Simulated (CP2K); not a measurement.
## AlCo: 6 runs along one coordinate

System: AlCo (Pm-3m, 2 atoms in the cell).
Method: Kohn-Sham DFT of a periodic cell, LDA, GTH-PADE with UZH-TZVP basis, spin-polarised (CP2K 2026.2).

The 6 runs differ only in the geometry, by an even scaling of the cell at fixed fractional positions. The structure derives from a Materials Project entry.

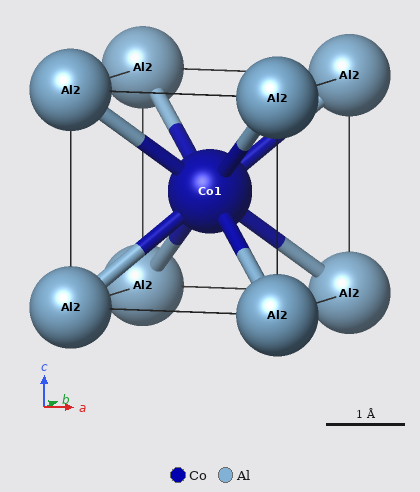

Figure 1. The structure of run 4 (ball-and-stick view of the cell of the calculation, seen slightly off an axis; atoms are numbered from 1 in the order of the input).

## Input of run 4
```
&GLOBAL
  PROJECT alco_eos
  RUN_TYPE ENERGY_FORCE
  PRINT_LEVEL LOW
&END GLOBAL
&FORCE_EVAL
  METHOD QS
  STRESS_TENSOR ANALYTICAL
  &DFT
    BASIS_SET_FILE_NAME BASIS_MOLOPT_UZH
    POTENTIAL_FILE_NAME GTH_POTENTIALS
    UKS T
    MULTIPLICITY 3
    WFN_RESTART_FILE_NAME previous-RESTART.kp
    &MGRID
      CUTOFF 850
      REL_CUTOFF 60
      NGRIDS 5
    &END MGRID
    &QS
      METHOD GPW
      EPS_DEFAULT 1.0E-9
    &END QS
    &KPOINTS
      SCHEME MONKHORST-PACK 9 9 9
      GAMMA_CENTERED T
      SYMMETRY T
      SYMMETRY_BACKEND SPGLIB
    &END KPOINTS
    &SCF
      SCF_GUESS RESTART
      EPS_SCF 1.0E-6
      MAX_SCF 150
      ADDED_MOS 13 15
      CHOLESKY OFF
      EPS_EIGVAL 1.0E-7
      &DIAGONALIZATION ON
        ALGORITHM STANDARD
      &END DIAGONALIZATION
      &MIXING ON
        METHOD PULAY_MIXING
        ALPHA 0.4
        BETA 1.5
        NBUFFER 6
      &END MIXING
      &SMEAR ON
        METHOD FERMI_DIRAC
        ELECTRONIC_TEMPERATURE 1160.45
      &END SMEAR
    &END SCF
    &XC
      &XC_FUNCTIONAL
        &LDA_X
        &END LDA_X
        &LDA_C_PW
        &END LDA_C_PW
      &END XC_FUNCTIONAL
    &END XC
    &PRINT
      &KPOINTS ON
      &END KPOINTS
      &MULLIKEN ON
      &END MULLIKEN
      &MO ON
        ENERGIES T
        OCCUPATION_NUMBERS T
        &EACH
          QS_SCF 0
        &END EACH
        ADD_LAST NUMERIC
      &END MO
    &END PRINT
  &END DFT
  &SUBSYS
    &CELL
      ABC 2.8380752986 2.8380752986 2.8380752986
      ALPHA_BETA_GAMMA 90.0000000000 90.0000000000 90.0000000000
      PERIODIC XYZ
    &END CELL
    &COORD
      SCALED
      Co  0.5000000000 0.5000000000 0.5000000000
      Al  0.0000000000 0.0000000000 0.0000000000
    &END COORD
    &KIND Co
      BASIS_SET TZVP-MOLOPT-PBE-GTH-q17
      POTENTIAL GTH-PADE-q17
      MAGNETIZATION 2.0
    &END KIND
    &KIND Al
      BASIS_SET TZVP-MOLOPT-PBE-GTH-q3
      POTENTIAL GTH-PADE-q3
    &END KIND
    &PRINT
      &ATOMIC_COORDINATES ON
      &END ATOMIC_COORDINATES
      &CELL ON
      &END CELL
      &SYMMETRY ON
      &END SYMMETRY
    &END PRINT
  &END SUBSYS
  &PRINT
    &FORCES ON
    &END FORCES
    &STRESS_TENSOR ON
    &END STRESS_TENSOR
  &END PRINT
&END FORCE_EVAL
```

Command:
```bash
OMP_NUM_THREADS=1 cp2k.psmp -i alco_eos.inp -o alco_eos.out
```

Run 3 differs from it as follows:
```diff
-      ABC 2.8380752986 2.8380752986 2.8380752986
+      ABC 2.8004804707 2.8004804707 2.8004804707
```

## Results, with one run withheld

| run | volume per atom (Å³) | free energy per atom, from the lowest run given (meV) | pressure (GPa) |
| --- | --- | --- | --- |
| 1 | 10.533 | 4.20 | 5.40 |
| 2 | 10.758 | 0.00 | 0.70 |
| 3 | 10.982 | ? | ? |
| 4 | 11.430 | 22.19 | −10.71 |
| 5 | 11.654 | 39.30 | −13.76 |
| 6 | 11.878 | 60.49 | −16.49 |

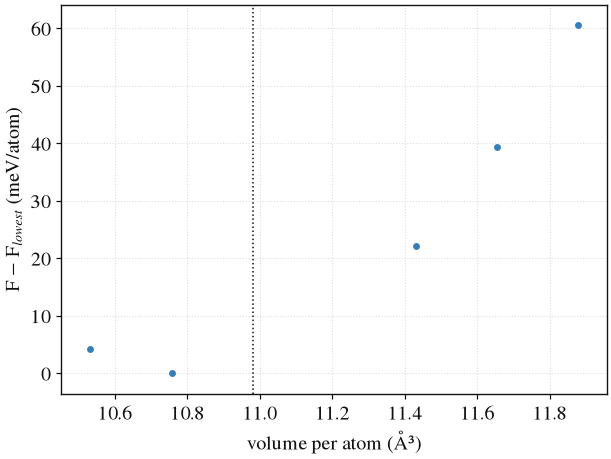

Figure 2. Free energy per atom of the runs given; the dotted line marks run 3.

Estimate the energy of run 3 from the others.

A cubic polynomial in V^(−2/3) (the Birch–Murnaghan form), fitted to the 5 runs given, misses them by under 0.01 meV per atom. With x = V^(−2/3) − 0.19940 Å⁻², it reads F = 10.753 − 4045.6 x + 3.7763e+05 x² + 43625 x³ (meV per atom). At run 3 it gives 2.01 meV per atom, and the run itself gives 2.02. The slope of the fit gives a pressure −dF/dV of −3.50 GPa there, and the run prints −3.51 GPa. The fit has its minimum at 10.793 Å³ per atom, where V d²F/dV² gives 209 GPa: the bulk modulus at this level, since symmetry fixes the shape and the positions.

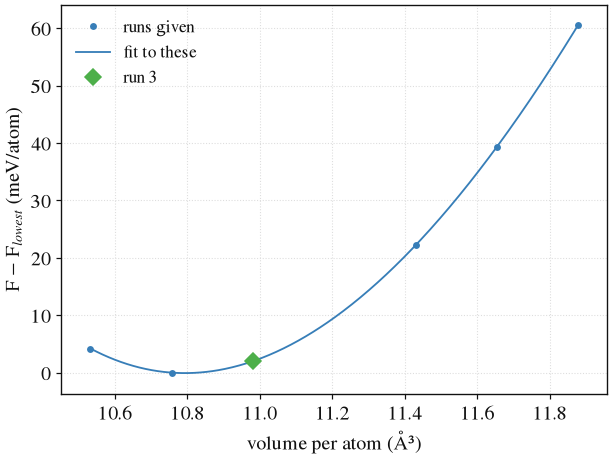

Figure 3. The fit and the withheld run.

## Some lines of the output (run 3)
```
[...]
 CELL| Volume [angstrom^3]:                                            21.963303
 CELL_REF| Volume [angstrom^3]:                                        21.963303
                        Smear method:                                FERMI_DIRAC
  Step     Update method      Time    Convergence         Total energy    Change
  Fermi energy:                                                 0.43664351624454
  Total energy:                                              -147.52807719074667
  Total energy (extrapolated to T->0):                       -147.52763807692273
 MO| E(Fermi):            0.436644 a.u.         11.881674 eV
```

Cost: 6 timed runs behind this (LDA single point; inputs of 2 atoms) took 56 to 92 s of wall time each (median 64 s), on one thread of Arm Neoverse V1. The hosts were shared with other jobs.
